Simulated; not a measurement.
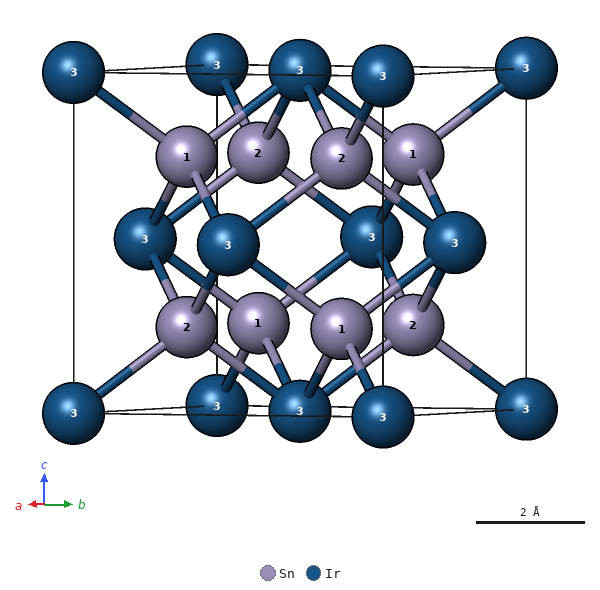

*The structure (ball-and-stick view of the cell 4 times as large as that of the calculation, set on its symmetry axes, seen at an oblique angle; atoms are numbered from 1 in the order of the input).*

Near neighbours in the crystal (not all of them lie inside the picture): Sn has 4 Ir at 2.74 Å; Ir has 8 Sn at 2.74 Å.

**Sn2Ir: single-point calculation**

The run: single-point calculation of Sn2Ir (3 atoms in the cell). Method and program: DFT PBE, scalar-relativistic, plane waves, PAW, no spin polarisation.

The structure derives from an entry of the Crystallography Open Database. Figures and captions count atoms from 1; the log counts them from 0 in places.

**Input**
```yaml
crystal:
  lattice:
    - [0.0, 3.1690008029, 3.1690008029]
    - [3.1690008029, 0.0, 3.1690008029]
    - [3.1690008029, 3.1690008029, 0.0]
  atoms:
    - { symbol: Sn, position: [0.25, 0.25, 0.25] }
    - { symbol: Sn, position: [0.75, 0.75, 0.75] }
    - { symbol: Ir, position: [0.0, 0.0, 0.0] }
basis:
  ecutwfc: 420
kpoints:
  mp_grid: { grid: [6, 6, 6] }
hamiltonian:
  xc: pbe
scf:
  occupations: { method: gaussian, width: 0.1 }
output:
  forces: true
  stress: true
  eigenvalues: true
```

Command:
```bash
dft run input.yaml --threads 4 --pin off --max-ram 10240MiB --backend cpu --events-out ev --progress --plain --runs-dir out
```

**Output**
```
Engine: dft, aarch64-unknown-linux-gnu
Pseudopotentials: kind: paw
Pseudopotential: Sn, paw, valence charge 14, recommended cutoff 420 eV (normal), Sn.paw
Pseudopotential: Ir, paw, valence charge 17, recommended cutoff 420 eV (normal), Ir.paw
Functional definition: PBE
  parameter kappa = 0.804
  parameter beta = 0.06672455060314922
  exchange = pbe_x(kappa = kappa, mu = beta*pi^2/3)
  correlation = pbe_c(beta = beta)
Crystal: 3 atoms, lattice volume = 63.650 Å³
Basis set: ecut = 420 eV, 1243 PW (Γ), exchange–correlation on 60×60×60 points (8 copies of the dense FFT grid, shifted against one another)
Bands: 27, of which v1, the nominal top of the filled ones, is band 23 counted from 1 (22 counted from 0)
Symmetry: 48 space group operations
Space group: Fm-3m (ITA 225), of the structure as read, at distance tolerance 4.0e-5 Å
k-points: 16 of 216
Non-local potential: Sn, projectors of the file, l = 0: 2, l = 1: 2, l = 2: 2, l = 3: 2
Non-local potential: Ir, projectors of the file, l = 0: 3, l = 1: 2, l = 2: 2, l = 3: 1
PAW form: soft (Blöchl's): semilocal exchange-correlation on the pseudo side does not see the compensation charge
PAW one-centre angular grid: Sn, 590 points (default); XC on 64 Gauss nodes
PAW one-centre angular grid: Ir, 590 points (default); XC on 64 Gauss nodes
Initial density: superposition of atomic densities (neutral atoms: chi_scale 0, normalization atom), corrected by the library's trained network
Initial wavefunctions: pseudopotential atomic-orbital guess
Functional: x = pbe(κ = 0.804, μ = 0.2195149727645171), c = pbe(β = 0.06672455060314922)
SCF iter   1: F=—  HF=-23984.494894 eV  |F-HF|=—  |Δ(HF+E_count)|=         —  Δρ=2.34e-3  dr2=3.45e-3  ethr=1.77e-3  ⟨swp⟩=5.7  Hψ=1792  notcnv=0
preconditioner: auto → LDOS  [metal: Δε(μ)=0.064 eV  Ē_g=17.050 eV  σ=0.100 eV  W_gap=0.35  n_scr=14 (ndim 8)  ℏωp=28.3 eV  f_vac=0.036  D(μ)=2.51/eV (n_scr^D=14)  β→1.0]
SCF iter   2: F=—  HF=-23984.495372 eV  |F-HF|=—  |Δ(HF+E_count)|=   4.78e-4  Δρ=9.29e-4  dr2=4.19e-4  ethr=7.66e-6  ⟨swp⟩=2.2  Hψ=896  notcnv=0
SCF iter   3: F=—  HF=-23984.495277 eV  |F-HF|=—  |Δ(HF+E_count)|=   9.51e-5  Δρ=2.48e-4  dr2=4.26e-5  ethr=9.30e-7  ⟨swp⟩=2.0  Hψ=782  notcnv=0
SCF iter   4: F=—  HF=-23984.495275 eV  |F-HF|=—  |Δ(HF+E_count)|=   1.30e-6  Δρ=7.11e-5  dr2=5.12e-6  ethr=9.46e-8  ⟨swp⟩=2.0  Hψ=711  notcnv=0
iter 5 did not close the SCF: its close was put off for the readings that it lacked (scf_convergence_deferred on its scf_iter line)
SCF iter   5: F=-23984.495275 eV  HF=-23984.495275 eV  |F-HF|=6.57e-8  |Δ(HF+E_count)|=   2.66e-7  Δρ=1.67e-5  dr2=9.79e-8  ethr=1.14e-8  ⟨swp⟩=2.0  Hψ=549  notcnv=0
SCF iter   6: F=-23984.495275 eV  HF=-23984.495275 eV  |F-HF|=6.18e-10  |Δ(HF+E_count)|=   3.29e-8  Δρ=2.38e-6  dr2=3.02e-9  ethr=2.18e-10  ⟨swp⟩=4.6  Hψ=1889  notcnv=0
SCF 1 converged in 6 iterations: F = -23984.495275 eV  dr2 = 3.02e-9
  greatest PAW one-centre occupation: 1.000 electrons in one spin orbital (limit 2), on the Ir atom at site 2 (counted from 0), in its partial waves of l = 0
SCF converged after 6 iterations
Free energy (F): -23984.495275 eV
Harris-Foulkes:  -23984.495275 eV  (|F-HF|=6.18e-10)
Internal energy: -23984.483151 eV  (E = F + TS)
E sigma→0 (E₀):  -23984.489213 eV
Entropy (-TS):   -0.012123 eV (-4.041 meV/atom)
Fermi energy:    14.857285 eV
--- Per-component energies (eV) ---
  E_band       = -301.428184
  E_kinetic    = 1002.965589
  E_local      = -3255.947003  (includes V_loc(G=0)·N_el)
  E_nonlocal   = 10.614737
  E_hartree    = 1693.997246
  E_xc         = -1033.490058
  E_vxc        = -493.413448  (∫ρ·V_xc dr)
  E_paw        = -17503.258728  (= ΣΔE_a)
  E_vpaw       = -953.641925  (= ΣTr[D̂ρ^β])
  E_aug_tail   = 0.000063  (compensation charges beyond the density's cutoff)
  E_ewald      = -4899.364997
  E_smearing   = -0.012123  (= −TS)
  E_closure    = 0.000000  (closes the sum)
  Σ components = -23984.495275   (vs F -23984.495275, Δ=0.00e0)
--- Forces (eV/Å), atoms counted from 1 ---
  atom   1  Sn    -0.00000000    -0.00000000     0.00000000
  atom   2  Sn    -0.00000000     0.00000000     0.00000000
  atom   3  Ir    -0.00000000     0.00000000    -0.00000000
  max |Σ_I F_I| component: 7.40e-17 eV/Å
--- Stress (GPa, compression-positive) ---
        5.554187       0.000000       0.000000
        0.000000       5.554187      -0.000000
       -0.000000       0.000000       5.554187
  P = ⅓ Tr σ = 5.5542 GPa (55.542 kbar)
--- Band table (eV; the first three rows and the last of 16) ---
  k-point 0: bands = ["-76.6973", "-33.6453", "-33.6453", "-33.6453", "-6.7252", "-6.7252", "-6.6067", "-6.6067", "-6.6067", "-6.4476", "-6.4476", "-6.4476", "-6.3132", "-6.3132", "3.2684", "10.4167", "10.4167", "10.4167", "12.6537", "12.6601", "12.6601", "18.4421", "18.4421", "18.4421", "18.7701", "18.7701", "18.7701"]
  k-point 1: bands = ["-76.6973", "-33.6457", "-33.6454", "-33.6454", "-6.6980", "-6.6980", "-6.6036", "-6.5958", "-6.5958", "-6.4576", "-6.4576", "-6.4543", "-6.3418", "-6.3418", "3.6112", "9.3663", "10.5848", "10.5848", "12.5491", "12.5491", "13.8005", "15.5518", "17.1019", "17.1019", "18.4424", "19.0026", "19.0026"]
  k-point 2: bands = ["-76.6972", "-33.6464", "-33.6454", "-33.6454", "-6.6239", "-6.6239", "-6.5829", "-6.5661", "-6.5661", "-6.4854", "-6.4854", "-6.4829", "-6.4187", "-6.4187", "4.5812", "7.8482", "10.9058", "10.9058", "12.5228", "12.5228", "12.8138", "15.5828", "15.5828", "15.6556", "17.6786", "19.0114", "19.0114"]
  k-point 15: bands = ["-76.6972", "-33.6466", "-33.6459", "-33.6456", "-6.6629", "-6.6162", "-6.6075", "-6.5484", "-6.5242", "-6.5190", "-6.5054", "-6.4563", "-6.4484", "-6.3695", "6.8410", "7.4508", "8.8364", "10.4125", "12.1922", "12.3432", "12.3490", "12.7833", "13.8042", "17.0560", "19.2321", "19.8096", "22.1828"]
```

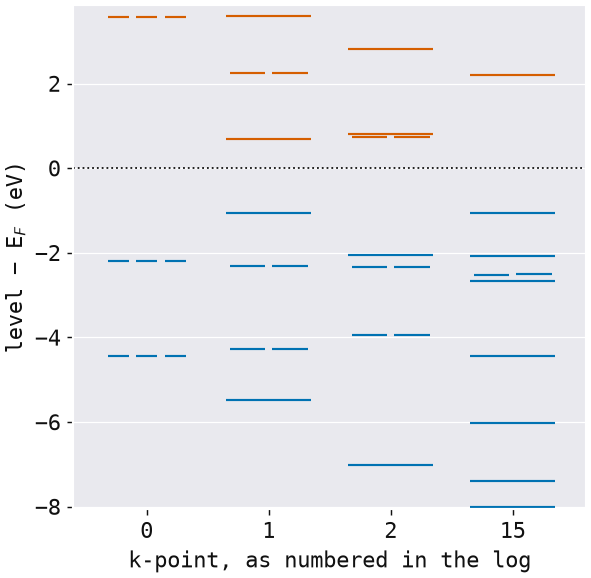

*Kohn–Sham levels near the Fermi level (dotted) at the few k-points that the log prints; levels within 0.02 eV of each other stand side by side.*

The system is metallic on the full mesh.

**Key numbers**

```csv
quantity,value
outcome,converged
space group (tolerance 0.01 Å),Fm-3m (225)
electrons treated,45
free energy,−23984.4953 eV
Fermi energy,14.857 eV
gap on the k-point mesh,none (metallic)
pressure,5.55 GPa
largest force (length of the vector),under 0.001 eV/Å
hardware,"4 threads of Arm Neoverse V1, 24 GiB of memory available, shared host"
wall time,0.67 s (CPU time 2.1 s)
peak memory,0.35 GiB
```

**Notes**

Spin–orbit coupling is left out, which matters for Ir. The cell is under a pressure of 5.6 GPa at this level, so it is not at its equilibrium volume.
